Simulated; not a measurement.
# Real and imaginary parts of ε for CuCl

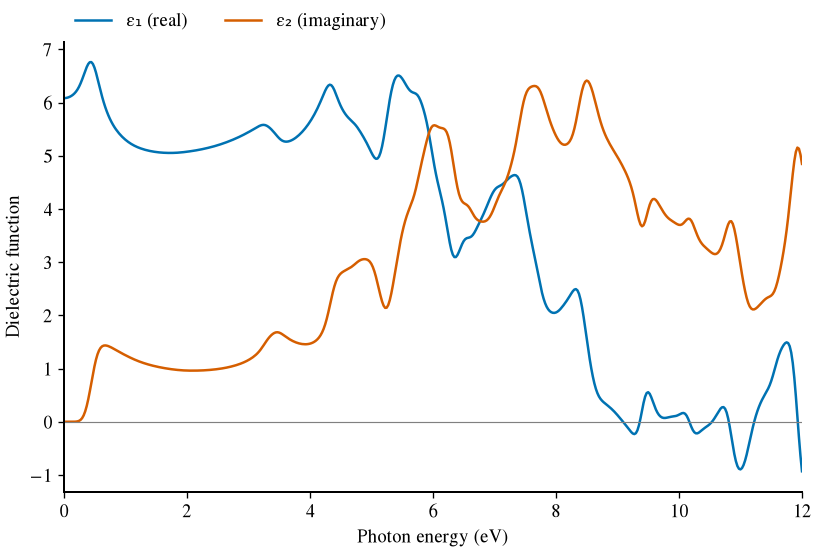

Nantokite (CuCl), cubic, space group F4̄3m (No. 216); a = 5.406 Å. The response was computed with PBEsol and spin–orbit coupling, from independent transitions between the bands, on a mesh of 12 × 12 × 12 k-points with the bands interpolated in between, with Gaussian lines of 0.17 eV full width.

The curve of ε₁ starts from ε∞ = 6.08, which gives a refractive index of 2.47 for light well below the gap. ε₂ is largest at 8.5 eV (6.41) and almost as large at 7.6 eV, with further clear peaks at 6.0 and 9.6 eV. The smallest vertical gap is 0.36 eV; what little ε₂ shows below it comes from the line width.

The attraction between electron and hole is left out; it would move strength to lower energies. Local fields are left out too. PBEsol as a rule gives too small a gap, so direct absorption probably starts at a higher energy in the real crystal.

Measured cost: 42 s on 4 threads of Arm Neoverse V2, shared host (SCF, optical response and bands, PBEsol, spin-orbit, CuCl, 2 atoms, k-mesh 7×7×7, cutoff 420 eV, dense mesh 12×12×12).
